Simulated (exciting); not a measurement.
# F K-edge absorption of RbMgF3, all-electron BSE, part 2 of 2

Wanted: the near-edge spectrum and the bound core excitons at the F K edge of RbMgF3.

exciting sodium; X-ray absorption, core-level Bethe-Salpeter equation, exchange and statically screened direct term, Tamm-Dancoff, all-electron LAPW+lo LDA.

So far. Step 5 (Independent particles): Maxima (height): 4.1 eV (0.34), 5.8 eV (0.59), 7.2 eV (0.42), 8.6 eV (0.42) and 16.5 eV (0.23). Against the singlet run the r.m.s. difference is 94 %. Moving the earlier curve by +5.3 eV leaves 43 %. The highest maximum lies at 5.8 eV (0.59), against 0.1 eV (1.00). Step 6 (Exchange alone): Maxima (height): 4.1 eV (0.33), 5.8 eV (0.58), 7.2 eV (0.42), 8.7 eV (0.42) and 16.5 eV (0.24). The spectrum differs from the independent-particle run by 2 % r.m.s.

**7. Another input**

In this try the input is made faulty on purpose, to show what that does.

input.xml

```
<input>
  <title>RbMgF3</title>
  <structure speciespath="." autormt="false" epslat="1.0e-5">
    <crystal>
      <basevect>7.6664941643 0.0000000000 0.0000000000</basevect>
      <basevect>0.0000000000 7.6664941643 0.0000000000</basevect>
      <basevect>0.0000000000 0.0000000000 7.6664941643</basevect>
    </crystal>
    <species speciesfile="Rb.xml" rmt="2.371">
      <atom coord="0.0000000000 0.0000000000 0.0000000000"/>
    </species>
    <species speciesfile="Mg.xml" rmt="2.156">
      <atom coord="0.5000000000 0.5000000000 0.5000000000"/>
    </species>
    <species speciesfile="F.xml" rmt="1.563">
      <atom coord="0.5000000000 0.5000000000 0.0000000000"/>
      <atom coord="0.5000000000 0.0000000000 0.5000000000"/>
      <atom coord="0.0000000000 0.5000000000 0.5000000000"/>
    </species>
  </structure>
  <groundstate do="skip" xctype="LDA_PW" ngridk="4 4 4" rgkmax="7" gmaxvr="14" nempty="8" swidth="0.001" maxscl="100" epsengy="1e-5"/>
  <xs xstype="BSE" ngridk="4 4 4" ngridq="4 4 4" vkloff="0.097 0.273 0.493" rgkmax="7" nempty="34" gqmax="3" lmaxapwwf="5" lmaxemat="2" broad="0.01654" tevout="true">
    <energywindow intv="23.580 25.197" points="439"/>
    <screening screentype="full" nempty="3"/>
    <BSE xas="true" xasspecies="3" xasatom="1" xasedge="K" bsetype="singlet" nstlxas="1 30"/>
    <qpointset>
      <qpoint>0 0 0</qpoint>
    </qpointset>
    <plan>
      <doonly task="scrgeneigvec"/>
      <doonly task="scrwritepmat"/>
      <doonly task="screen"/>
      <doonly task="scrcoulint"/>
    </plan>
  </xs>
</input>
```

input.xml for the last start (plan only)

```
  <plan>
    <doonly task="bse"/>
  </plan>
```

Command:

```sh
> OMP_NUM_THREADS=1 mpirun -n 2 exciting
> OMP_NUM_THREADS=2 exciting
```

Numbers of over 12 decimals in the logs are rounded to 6 here.

The program printed:

```text
| EXCITING SODIUM started for task scrgeneigvec ( 401)                         =
One-shot GS runs for BSE calculations
One-shot GS runs for k+qmt/2 grids
Info(xsgeneigvec): Generating eigenvectors for Q-point      1
Using screening GS parameters.
Info(xsgeneigvec): Generation of eigenvectors finished
| EXCITING SODIUM started for task scrwritepmat ( 420)                         =
Info(writepmatxs): Momentum matrix elements finished
Info(scrwritepmat): Momentum matrix elements for screening finished
| EXCITING SODIUM started for task screen ( 430)                               =
[...]
Info(setup_bse_block): Setting up RR part of hamiltonian
Info(setup_bse_block): Singlet spin state
Info(bse): Diagonalizing RR Hamiltonian (TDA)
Info(bse): Invoking Lapack routine ZHEEVR
      3840 eigen solutions found in the interval:
         i1=       1 i2=    3840
Info(bse): Writing excition energies and oscillator strengths to text file.
Info(makespectrum_dist): Making spectrum using formula for coupling with time reversed AR basis.
Info(makespectrum_dist): Using formalism for vanishing momentum transfer.
Info(writederived): Writing quantities derived from the macroscopic dielectric function.
Info(bselauncher): Spectrum finished for iqmt=  1
Info(bselauncher): All done for BSE type singlet
```

Elapsed: 30 min, on 2 MPI ranks of Intel Xeon at 2.50GHz (Skylake/Cascade Lake), shared host.

The input has a fault: far too few empty states in the screening. The spectrum differs from the singlet run by 112 % r.m.s. Moving the earlier curve by -2.0 eV leaves 41 %. The highest maximum lies at -1.4 eV (1.75), against 0.1 eV (1.00). The first bright state moves from -0.62 to -2.00 eV. Too few states underscreen, so the attraction is too strong.

```csv
E (eV),first run,this run
-5.0,0.02,0.05
-4.0,0.03,0.09
-3.0,0.04,0.26
-2.0,0.09,1.38
-1.0,0.30,1.09
0.0,0.99,0.45
1.0,0.93,0.25
2.0,0.46,0.26
3.0,0.42,0.25
4.0,0.33,0.19
5.0,0.27,0.11
6.0,0.18,0.13
7.0,0.19,0.10
8.0,0.13,0.08
9.0,0.10,0.06
10.0,0.08,0.06
11.0,0.08,0.07
12.0,0.10,0.13
13.0,0.16,0.15
14.0,0.17,0.12
15.0,0.14,0.09
16.0,0.11,0.09
17.0,0.10,0.09
18.0,0.11,0.10
19.0,0.16,0.11
20.0,0.12,0.06
21.0,0.08,0.05
```

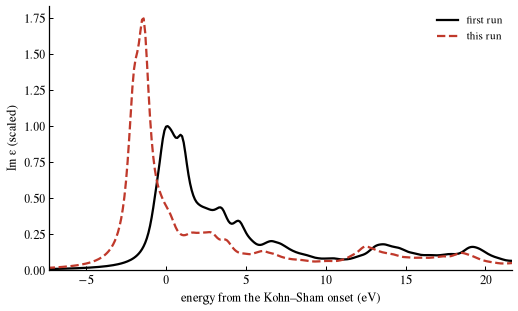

This run beside the first singlet run.

**8. Coarser mesh**

Changed against the first singlet run: k mesh from 4×4×4 to 2×2×2.

Changes to input.xml since step 7:

```diff
@@ -21,5 +21,5 @@
   <groundstate do="skip" xctype="LDA_PW" ngridk="4 4 4" rgkmax="7" gmaxvr="14" nempty="8" swidth="0.001" maxscl="100" epsengy="1e-5"/>
-  <xs xstype="BSE" ngridk="4 4 4" ngridq="4 4 4" vkloff="0.097 0.273 0.493" rgkmax="7" nempty="34" gqmax="3" lmaxapwwf="5" lmaxemat="2" broad="0.01654" tevout="true">
+  <xs xstype="BSE" ngridk="2 2 2" ngridq="2 2 2" vkloff="0.097 0.273 0.493" rgkmax="7" nempty="34" gqmax="3" lmaxapwwf="5" lmaxemat="2" broad="0.01654" tevout="true">
     <energywindow intv="23.580 25.197" points="439"/>
-    <screening screentype="full" nempty="3"/>
+    <screening screentype="full" nempty="55"/>
     <BSE xas="true" xasspecies="3" xasatom="1" xasedge="K" bsetype="singlet" nstlxas="1 30"/>
@@ -29,2 +29,4 @@
     <plan>
+      <doonly task="xsgeneigvec"/>
+      <doonly task="writepmatxs"/>
       <doonly task="scrgeneigvec"/>
@@ -33,2 +35,3 @@
       <doonly task="scrcoulint"/>
+      <doonly task="exccoulint"/>
     </plan>
```

input.xml for the last start (plan only)

```
  <plan>
    <doonly task="bse"/>
  </plan>
```

The program printed:

```text
| EXCITING SODIUM started for task xsgeneigvec ( 301)                          =
One-shot GS runs for BSE calculations
One-shot GS runs for k+qmt/2 grids
Info(xsgeneigvec): Generating eigenvectors for Q-point      1
Info(xsgeneigvec): Generation of eigenvectors finished
| EXCITING SODIUM started for task writepmatxs ( 320)                          =
Info(writepmatxs): Momentum matrix elements finished
| EXCITING SODIUM started for task scrgeneigvec ( 401)                         =
One-shot GS runs for BSE calculations
One-shot GS runs for k+qmt/2 grids
[...]
Info(setup_bse_block): Setting up RR part of hamiltonian
Info(setup_bse_block): Singlet spin state
Info(bse): Diagonalizing RR Hamiltonian (TDA)
Info(bse): Invoking Lapack routine ZHEEVR
       480 eigen solutions found in the interval:
         i1=       1 i2=     480
Info(bse): Writing excition energies and oscillator strengths to text file.
Info(makespectrum_dist): Making spectrum using formula for coupling with time reversed AR basis.
Info(makespectrum_dist): Using formalism for vanishing momentum transfer.
Info(writederived): Writing quantities derived from the macroscopic dielectric function.
Info(bselauncher): Spectrum finished for iqmt=  1
Info(bselauncher): All done for BSE type singlet
```

Run time: 4.3 min. Hardware: 2 MPI ranks.

These settings are cheaper. Against the singlet run the r.m.s. difference is 17 %. The highest maximum lies at 0.6 eV (1.10), against 0.1 eV (1.00). The first bright state moves from -0.62 to -0.78 eV. The lowest bare transition of this run lies at 1.34 eV, against 0.38. A coarse mesh samples few band energies, and it inflates the long-range part of the attraction.

```csv
E (eV),first run,this run
-4.0,0.03,0.03
-3.0,0.04,0.04
-2.0,0.09,0.10
-1.0,0.30,0.40
0.0,0.99,0.73
1.0,0.93,0.87
2.0,0.46,0.42
3.0,0.42,0.51
4.0,0.33,0.46
5.0,0.27,0.25
6.0,0.18,0.18
7.0,0.19,0.18
8.0,0.13,0.15
9.0,0.10,0.12
10.0,0.08,0.07
11.0,0.08,0.06
12.0,0.10,0.13
13.0,0.16,0.13
14.0,0.17,0.18
15.0,0.14,0.12
16.0,0.11,0.10
17.0,0.10,0.12
18.0,0.11,0.17
19.0,0.16,0.18
20.0,0.12,0.14
21.0,0.08,0.07
```

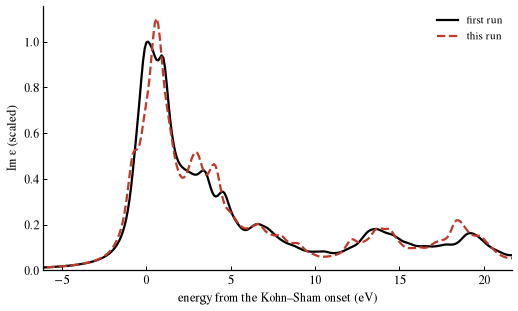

This run beside the first singlet run.

**9. The levels of theory side by side**

```csv
level,curve passes 0.15 (eV),highest maximum (eV),its height
IP,2.4,5.8,0.59
RPA,2.5,5.8,0.58
singlet,-1.4,0.1,1.00
```

```csv
E (eV),IP,RPA,singlet
-4.0,0.01,0.01,0.03
-3.0,0.01,0.01,0.04
-2.0,0.01,0.01,0.09
-1.0,0.01,0.01,0.30
0.0,0.02,0.02,0.99
1.0,0.05,0.05,0.93
2.0,0.10,0.10,0.46
3.0,0.25,0.24,0.42
4.0,0.34,0.33,0.33
5.0,0.40,0.39,0.27
6.0,0.57,0.57,0.18
7.0,0.42,0.41,0.19
8.0,0.39,0.39,0.13
9.0,0.41,0.41,0.10
10.0,0.37,0.37,0.08
11.0,0.20,0.20,0.08
12.0,0.17,0.17,0.10
13.0,0.14,0.14,0.16
14.0,0.12,0.12,0.17
15.0,0.16,0.16,0.14
16.0,0.23,0.23,0.11
17.0,0.21,0.21,0.10
18.0,0.16,0.16,0.11
19.0,0.14,0.15,0.16
20.0,0.14,0.14,0.12
21.0,0.22,0.22,0.08
```

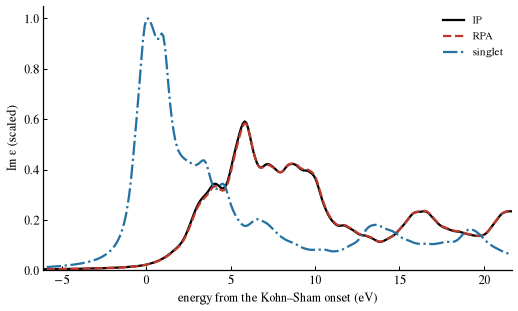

The spectrum at each level.

**10. Summary of results**

- absorber and edge: F K, atom 3
- surroundings: 2 Mg at 2.03 Å (linear, site symmetry 4/mmm)
- first bright state: -0.62 eV from the Kohn–Sham onset, on this mesh
- highest maximum: 0.1 eV
- cost of the BSE run: 61 min on 2 MPI ranks of Intel Xeon at 2.50GHz (Skylake/Cascade Lake), shared host; the last task ran on as many threads

In words: Is a core exciton bound? Yes on this mesh: the first bright state (over 5 % of the brightest) lies at -0.62 eV from the Kohn–Sham onset and at -1.01 eV from the lowest bare transition of its own mesh; weaker or dark states reach down to -1.73 eV. Exchange alone changes the independent-particle spectrum by 1.6 % r.m.s. Binding energies aren't converged on 64 k points, and fine structure above the first lines is partly noise of the mesh. The kernel cutoff is low for a compact core orbital, so the effect of exchange is a lower bound. The zero comes from the unshifted 4×4×4 ground-state mesh; it is exact only where the band minimum lies on that mesh. The Kohn–Sham onset, 654 eV, is no photon energy: the scale needs a rigid shift. Bands and screening come from semilocal DFT, whose small gap overscreens. Vibrations and energy-dependent lifetimes are left out. The structure is a Materials Project entry, computed there, and may be a hypothetical form.

[Banner, clock and machine lines of the logs are left out without a mark of their own.]

[Logs are printed without paths, hosts, clocks, repeated set-up lines and the standing remarks that a program may print on its own settings, such as how far it seeks lower states.]

[Hosts, paths, dates, database ids (printed as entryN), source tags and the programs' standing remarks are cut or masked in the printed files.]
